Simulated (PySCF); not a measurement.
# O, O⁺, O²⁺, O³⁺: ionisation energies in aug-cc-pVDZ-DK, part 2 of 4

Wanted: the ionisation energy of oxygen, up a ladder of methods.

PySCF 2.14.0; aug-cc-pVDZ-DK, the spin-free X2C one-electron Hamiltonian (Gaussian nucleus). The scripts are equivalent inputs of a driver's runs. Earlier steps stand in the parts before.

### 4 O⁺: the ladder of methods

Level: UHF.

input.py reads:

```python
from pyscf import gto, scf, dft, mp, cc
import basis_set_exchange as bse
mol = gto.M(atom="O 0 0 0", charge=1, spin=3, symmetry="D2h",
            basis=gto.basis.parse(bse.get_basis("aug-cc-pVDZ-DK", elements=["O"], fmt="nwchem")),
            nucmod="G")
mf = scf.UHF(mol).sfx2c1e()
mf.irrep_nelec = {'Ag': (2, 2), 'B1u': (1, 0), 'B2u': (1, 0), 'B3u': (1, 0)}
mf.kernel()
```

Output:

```text
damping factor = 0
level_shift factor = 0
DIIS = <class 'pyscf.scf.diis.CDIIS'>
diis_start_cycle = 1
diis_space = 10
diis_damp = 0
SCF conv_tol = 1e-09
SCF conv_tol_grad = None
number electrons alpha = 5  beta = 2
cycle= 1 E= -74.4058781939281  delta_E= -1.99e-12  |g|= 3.97e-07  |ddm|= 5.45e-06
converged SCF energy = -74.4058781939281  <S^2> = 3.7550964  2S+1 = 4.0025474
```

It used 0.06 s of CPU time after the integrals (shared host).

Orbital energies by shell (radii are means over both spins):

```
shell  electrons  mean orbital energy (eV)  spread (eV)  rms radius (bohr)
 1s α          1                   -583.29            0              0.230
 1s β          1                   -579.57            0              0.230
 2s α          1                   -56.484            0               1.20
 2s β          1                   -41.854            0               1.20
 2p α          3                   -36.157            0               1.22
```

⟨S²⟩ = 3.755, ⟨L²⟩ = 0.00.

Spin-orbit constants on these orbitals (cm⁻¹; bare nucleus, screened nucleus, mean field): 2p 273.8, 205.3, 174.4.

Level: LDA.

input.py, as changed from the run before:

```diff
@@ -5,3 +5,3 @@
             nucmod="G")
-mf = scf.UHF(mol).sfx2c1e()
+mf = dft.UKS(mol, xc="LDA,VWN").sfx2c1e()
 mf.irrep_nelec = {'Ag': (2, 2), 'B1u': (1, 0), 'B2u': (1, 0), 'B3u': (1, 0)}
```

Output:

```text
damping factor = 0
level_shift factor = 0
DIIS = <class 'pyscf.scf.diis.CDIIS'>
diis_start_cycle = 1
diis_space = 10
diis_damp = 0
SCF conv_tol = 1e-09
SCF conv_tol_grad = None
number electrons alpha = 5  beta = 2
XC functionals = LDA,VWN
    P. A. M. Dirac.,  Math. Proc. Cambridge Philos. Soc. 26, 376 (1930)
    F. Bloch.,  Z. Phys. 57, 545 (1929)
    S. H. Vosko, L. Wilk, and M. Nusair.,  Can. J. Phys. 58, 1200 (1980)
cycle= 1 E= -74.0418465838562  delta_E= -0.00247  |g|= 0.0183  |ddm|= 0.202
cycle= 2 E= -74.0419384122043  delta_E= -9.18e-05  |g|= 0.00995  |ddm|= 0.0645
cycle= 3 E= -74.0419801652231  delta_E= -4.18e-05  |g|= 0.000136  |ddm|= 0.0229
cycle= 4 E= -74.0419801727244  delta_E= -7.5e-09  |g|= 1.92e-06  |ddm|= 0.000387
cycle= 5 E= -74.0419801727264  delta_E= -2e-12  |g|= 1.91e-08  |ddm|= 6.4e-06
converged SCF energy = -74.0419801727264  <S^2> = 3.7519023  2S+1 = 4.000951
```

It used 0.06 s of CPU time after the integrals (shared host).

Level: PBE.

input.py, as changed from the run before:

```diff
@@ -5,3 +5,3 @@
             nucmod="G")
-mf = dft.UKS(mol, xc="LDA,VWN").sfx2c1e()
+mf = dft.UKS(mol, xc="PBE").sfx2c1e()
 mf.irrep_nelec = {'Ag': (2, 2), 'B1u': (1, 0), 'B2u': (1, 0), 'B3u': (1, 0)}
```

Output:

```text
damping factor = 0
level_shift factor = 0
DIIS = <class 'pyscf.scf.diis.CDIIS'>
diis_start_cycle = 1
diis_space = 10
diis_damp = 0
SCF conv_tol = 1e-09
SCF conv_tol_grad = None
number electrons alpha = 5  beta = 2
XC functionals = PBE
    J. P. Perdew, K. Burke, and M. Ernzerhof.,  Phys. Rev. Lett. 77, 3865 (1996)
    J. P. Perdew, K. Burke, and M. Ernzerhof.,  Phys. Rev. Lett. 78, 1396 (1997)
    J. P. Perdew, K. Burke, and M. Ernzerhof.,  Phys. Rev. Lett. 77, 3865 (1996)
    J. P. Perdew, K. Burke, and M. Ernzerhof.,  Phys. Rev. Lett. 78, 1396 (1997)
cycle= 1 E= -74.5284208785296  delta_E= -0.00189  |g|= 0.0103  |ddm|= 0.171
cycle= 2 E= -74.528451488677  delta_E= -3.06e-05  |g|= 0.00529  |ddm|= 0.0374
cycle= 3 E= -74.5284634328782  delta_E= -1.19e-05  |g|= 0.000217  |ddm|= 0.0124
cycle= 4 E= -74.5284634524101  delta_E= -1.95e-08  |g|= 2.3e-06  |ddm|= 0.000614
cycle= 5 E= -74.5284634524124  delta_E= -2.34e-12  |g|= 1.59e-08  |ddm|= 5.33e-06
converged SCF energy = -74.5284634524124  <S^2> = 3.7516352  2S+1 = 4.0008175
```

It used 0.1 s of CPU time after the integrals (shared host).

Level: PBE0.

input.py, as changed from the run before:

```diff
@@ -5,3 +5,3 @@
             nucmod="G")
-mf = dft.UKS(mol, xc="PBE").sfx2c1e()
+mf = dft.UKS(mol, xc="PBE0").sfx2c1e()
 mf.irrep_nelec = {'Ag': (2, 2), 'B1u': (1, 0), 'B2u': (1, 0), 'B3u': (1, 0)}
```

Output:

```text
damping factor = 0
level_shift factor = 0
DIIS = <class 'pyscf.scf.diis.CDIIS'>
diis_start_cycle = 1
diis_space = 10
diis_damp = 0
SCF conv_tol = 1e-09
SCF conv_tol_grad = None
number electrons alpha = 5  beta = 2
XC functionals = PBE0
    C. Adamo and V. Barone.,  J. Chem. Phys. 110, 6158 (1999)
    M. Ernzerhof and G. E. Scuseria.,  J. Chem. Phys. 110, 5029 (1999)
cycle= 1 E= -74.5444378990641  delta_E= -0.00112  |g|= 0.00576  |ddm|= 0.127
cycle= 2 E= -74.5444544258244  delta_E= -1.65e-05  |g|= 0.0012  |ddm|= 0.0207
cycle= 3 E= -74.5444551423316  delta_E= -7.17e-07  |g|= 0.000388  |ddm|= 0.00367
cycle= 4 E= -74.5444552040107  delta_E= -6.17e-08  |g|= 3.11e-06  |ddm|= 0.00109
cycle= 5 E= -74.5444552040171  delta_E= -6.47e-12  |g|= 4.55e-08  |ddm|= 9.48e-06
converged SCF energy = -74.5444552040171  <S^2> = 3.7520743  2S+1 = 4.001037
```

CPU time 0.11 s on a shared host, the integrals not counted.

Level: r2SCAN.

input.py, as changed from the run before:

```diff
@@ -5,3 +5,3 @@
             nucmod="G")
-mf = dft.UKS(mol, xc="PBE0").sfx2c1e()
+mf = dft.UKS(mol, xc="R2SCAN").sfx2c1e()
 mf.irrep_nelec = {'Ag': (2, 2), 'B1u': (1, 0), 'B2u': (1, 0), 'B3u': (1, 0)}
```

Output:

```text
damping factor = 0
level_shift factor = 0
DIIS = <class 'pyscf.scf.diis.CDIIS'>
diis_start_cycle = 1
diis_space = 10
diis_damp = 0
SCF conv_tol = 1e-09
SCF conv_tol_grad = None
number electrons alpha = 5  beta = 2
XC functionals = R2SCAN
    J. W. Furness, A. D. Kaplan, J. Ning, J. P. Perdew, and J. Sun.,  J. Phys. Chem. Lett. 11, 8208-8215 (2020)
    J. W. Furness, A. D. Kaplan, J. Ning, J. P. Perdew, and J. Sun.,  J. Phys. Chem. Lett. 11, 9248-9248 (2020)
    J. W. Furness, A. D. Kaplan, J. Ning, J. P. Perdew, and J. Sun.,  J. Phys. Chem. Lett. 11, 8208-8215 (2020)
    J. W. Furness, A. D. Kaplan, J. Ning, J. P. Perdew, and J. Sun.,  J. Phys. Chem. Lett. 11, 9248-9248 (2020)
cycle= 1 E= -74.588075931014  delta_E= -0.000631  |g|= 0.00344  |ddm|= 0.078
cycle= 2 E= -74.5880810865766  delta_E= -5.16e-06  |g|= 0.00116  |ddm|= 0.0112
cycle= 3 E= -74.5880816900881  delta_E= -6.04e-07  |g|= 0.000187  |ddm|= 0.00303
cycle= 4 E= -74.5880817110143  delta_E= -2.09e-08  |g|= 7.05e-06  |ddm|= 0.000531
cycle= 5 E= -74.5880817110381  delta_E= -2.37e-11  |g|= 5.16e-07  |ddm|= 1.97e-05
converged SCF energy = -74.5880817110381  <S^2> = 3.7531694  2S+1 = 4.0015844
```

CPU time 0.2 s on a shared host, the integrals not counted.

Level: M06.

input.py, as changed from the run before:

```diff
@@ -5,3 +5,3 @@
             nucmod="G")
-mf = dft.UKS(mol, xc="R2SCAN").sfx2c1e()
+mf = dft.UKS(mol, xc="M06").sfx2c1e()
 mf.irrep_nelec = {'Ag': (2, 2), 'B1u': (1, 0), 'B2u': (1, 0), 'B3u': (1, 0)}
```

Output:

```text
damping factor = 0
level_shift factor = 0
DIIS = <class 'pyscf.scf.diis.CDIIS'>
diis_start_cycle = 1
diis_space = 10
diis_damp = 0
SCF conv_tol = 1e-09
SCF conv_tol_grad = None
number electrons alpha = 5  beta = 2
XC functionals = M06
    Y. Zhao and D. G. Truhlar.,  Theor. Chem. Acc. 120, 215 (2008)
    Y. Zhao and D. G. Truhlar.,  Theor. Chem. Acc. 120, 215 (2008)
cycle= 1 E= -74.5850840019336  delta_E= -0.0008  |g|= 0.00286  |ddm|= 0.0967
cycle= 2 E= -74.5850876007791  delta_E= -3.6e-06  |g|= 0.000777  |ddm|= 0.00951
cycle= 3 E= -74.5850879635471  delta_E= -3.63e-07  |g|= 0.00013  |ddm|= 0.00188
cycle= 4 E= -74.5850879715736  delta_E= -8.03e-09  |g|= 2.58e-05  |ddm|= 0.000471
cycle= 5 E= -74.5850879720331  delta_E= -4.6e-10  |g|= 2.62e-06  |ddm|= 5.31e-05
converged SCF energy = -74.5850879720331  <S^2> = 3.7531197  2S+1 = 4.0015595
```

CPU time 0.2 s on a shared host, the integrals not counted.

Level: BLYP.

input.py, as changed from the run before:

```diff
@@ -5,3 +5,3 @@
             nucmod="G")
-mf = dft.UKS(mol, xc="M06").sfx2c1e()
+mf = dft.UKS(mol, xc="BLYP").sfx2c1e()
 mf.irrep_nelec = {'Ag': (2, 2), 'B1u': (1, 0), 'B2u': (1, 0), 'B3u': (1, 0)}
```

Output:

```text
damping factor = 0
level_shift factor = 0
DIIS = <class 'pyscf.scf.diis.CDIIS'>
diis_start_cycle = 1
diis_space = 10
diis_damp = 0
SCF conv_tol = 1e-09
SCF conv_tol_grad = None
number electrons alpha = 5  beta = 2
XC functionals = BLYP
    A. D. Becke.,  Phys. Rev. A 38, 3098 (1988)
    C. Lee, W. Yang, and R. G. Parr.,  Phys. Rev. B 37, 785 (1988)
    B. Miehlich, A. Savin, H. Stoll, and H. Preuss.,  Chem. Phys. Lett. 157, 200 (1989)
cycle= 1 E= -74.5998220999977  delta_E= -0.0018  |g|= 0.00875  |ddm|= 0.159
cycle= 2 E= -74.599842974462  delta_E= -2.09e-05  |g|= 0.00476  |ddm|= 0.0313
cycle= 3 E= -74.5998525853654  delta_E= -9.61e-06  |g|= 0.000117  |ddm|= 0.011
cycle= 4 E= -74.5998525910858  delta_E= -5.72e-09  |g|= 1.47e-06  |ddm|= 0.000316
cycle= 5 E= -74.5998525910867  delta_E= -9.24e-13  |g|= 4.71e-09  |ddm|= 3.54e-06
converged SCF energy = -74.5998525910867  <S^2> = 3.7518903  2S+1 = 4.000945
```

It used 0.1 s of CPU time after the integrals (shared host).

Level: HSE06.

input.py, as changed from the run before:

```diff
@@ -5,3 +5,3 @@
             nucmod="G")
-mf = dft.UKS(mol, xc="BLYP").sfx2c1e()
+mf = dft.UKS(mol, xc="HSE06").sfx2c1e()
 mf.irrep_nelec = {'Ag': (2, 2), 'B1u': (1, 0), 'B2u': (1, 0), 'B3u': (1, 0)}
```

Output:

```text
damping factor = 0
level_shift factor = 0
DIIS = <class 'pyscf.scf.diis.CDIIS'>
diis_start_cycle = 1
diis_space = 10
diis_damp = 0
SCF conv_tol = 1e-09
SCF conv_tol_grad = None
number electrons alpha = 5  beta = 2
XC functionals = HSE06
    J. Heyd, G. E. Scuseria, and M. Ernzerhof.,  J. Chem. Phys. 118, 8207 (2003)
    J. Heyd, G. E. Scuseria, and M. Ernzerhof.,  J. Chem. Phys. 124, 219906 (2006)
    A. V. Krukau, O. A. Vydrov, A. F. Izmaylov, and G. E. Scuseria.,  J. Chem. Phys. 125, 224106 (2006)
cycle= 1 E= -74.5513120326677  delta_E= -0.00111  |g|= 0.00544  |ddm|= 0.126
cycle= 2 E= -74.5513257576065  delta_E= -1.37e-05  |g|= 0.00131  |ddm|= 0.0199
cycle= 3 E= -74.5513265402561  delta_E= -7.83e-07  |g|= 0.00038  |ddm|= 0.0038
cycle= 4 E= -74.551326599846  delta_E= -5.96e-08  |g|= 1.71e-06  |ddm|= 0.00107
cycle= 5 E= -74.5513265998479  delta_E= -1.85e-12  |g|= 2.38e-08  |ddm|= 5.38e-06
converged SCF energy = -74.5513265998479  <S^2> = 3.752102  2S+1 = 4.0010509
```

It used 0.22 s of CPU time after the integrals (shared host).

Level: wB97X.

input.py, as changed from the run before:

```diff
@@ -5,3 +5,3 @@
             nucmod="G")
-mf = dft.UKS(mol, xc="HSE06").sfx2c1e()
+mf = dft.UKS(mol, xc="WB97X").sfx2c1e()
 mf.irrep_nelec = {'Ag': (2, 2), 'B1u': (1, 0), 'B2u': (1, 0), 'B3u': (1, 0)}
```

Output:

```text
damping factor = 0
level_shift factor = 0
DIIS = <class 'pyscf.scf.diis.CDIIS'>
diis_start_cycle = 1
diis_space = 10
diis_damp = 0
SCF conv_tol = 1e-09
SCF conv_tol_grad = None
number electrons alpha = 5  beta = 2
XC functionals = WB97X
    J.-D. Chai and M. Head-Gordon.,  J. Chem. Phys. 128, 084106 (2008)
cycle= 1 E= -74.6029360897007  delta_E= -0.000576  |g|= 0.00397  |ddm|= 0.0783
cycle= 2 E= -74.6029464275395  delta_E= -1.03e-05  |g|= 0.000702  |ddm|= 0.0094
cycle= 3 E= -74.6029467871731  delta_E= -3.6e-07  |g|= 0.000126  |ddm|= 0.00194
cycle= 4 E= -74.6029467956594  delta_E= -8.49e-09  |g|= 1.71e-05  |ddm|= 0.000291
cycle= 5 E= -74.6029467959187  delta_E= -2.59e-10  |g|= 1.38e-06  |ddm|= 4.57e-05
converged SCF energy = -74.6029467959187  <S^2> = 3.7536656  2S+1 = 4.0018324
```

CPU time 0.13 s on a shared host, the integrals not counted.

### 5 O⁺, continued

Level: ROHF.

Output:

```text
damping factor = 0
level_shift factor = 0
DIIS = <class 'pyscf.scf.diis.CDIIS'>
diis_start_cycle = 1
diis_space = 10
diis_damp = 0
SCF conv_tol = 1e-09
SCF conv_tol_grad = None
irrep_nelec {'Ag': (2, 2), 'B1g': (0, 0), 'B2g': (0, 0), 'B3g': (0, 0), 'B1u': (1, 0), 'B2u': (1, 0), 'B3u': (1, 0)}
HOMO (B3u) = -0.82148373374946  LUMO (Ag) = -0.111072696118359
cycle= 1 E= -74.401272474489  delta_E= 0.00461  |g|= 0.0299  |ddm|= 0.382
HOMO (B3u) = -0.823024781249527  LUMO (Ag) = -0.106437876866583
cycle= 2 E= -74.4015432683137  delta_E= -0.000271  |g|= 0.00639  |ddm|= 0.0485
HOMO (B3u) = -0.823121501662296  LUMO (Ag) = -0.106629255592965
cycle= 3 E= -74.401555589896  delta_E= -1.23e-05  |g|= 0.000392  |ddm|= 0.0145
HOMO (B3u) = -0.822621285738812  LUMO (Ag) = -0.106593499105055
cycle= 4 E= -74.4015557148705  delta_E= -1.25e-07  |g|= 0.000146  |ddm|= 0.000916
HOMO (B3u) = -0.822727591158931  LUMO (Ag) = -0.106605012442217
cycle= 5 E= -74.4015557263147  delta_E= -1.14e-08  |g|= 4.15e-06  |ddm|= 0.000272
HOMO (B3u) = -0.822730530104179  LUMO (Ag) = -0.106605197820303
cycle= 6 E= -74.4015557263184  delta_E= -3.72e-12  |g|= 4.29e-07  |ddm|= 1.08e-05
converged SCF energy = -74.4015557263184
```

It used 0.02 s of CPU time after the integrals (shared host).

Restricted open-shell Hartree-Fock on the same occupation, started from the unrestricted density.

Level: MP2 (valence).

input.py, as its differences from that of step 4:

```diff
@@ -5,4 +5,5 @@
             nucmod="G")
-mf = dft.UKS(mol, xc="WB97X").sfx2c1e()
+mf = scf.UHF(mol).sfx2c1e()
 mf.irrep_nelec = {'Ag': (2, 2), 'B1u': (1, 0), 'B2u': (1, 0), 'B3u': (1, 0)}
 mf.kernel()
+mp.UMP2(mf, frozen=1).kernel()
```

No log was kept for this step.

With 5 electrons correlated, the MP2 correlation energy is -0.07225 hartree (-0.02004 same spin, -0.05221 opposite spin); the SCS form gives -0.06933. Largest pairs of shells: 2s-2p -0.0477, 2p-2p -0.0170, 2s-2s -0.0075.

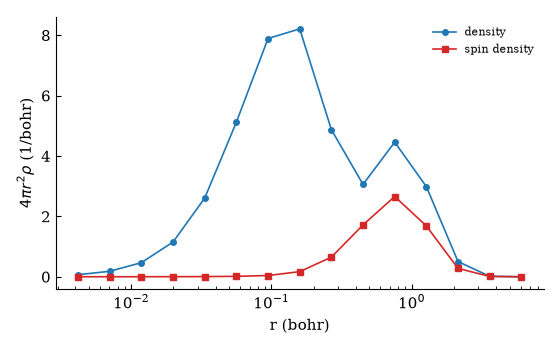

Radial density 4πr²ρ of O⁺ at UHF, at 15 stored radii joined by straight lines.

(Continued in part 3 of 4.)
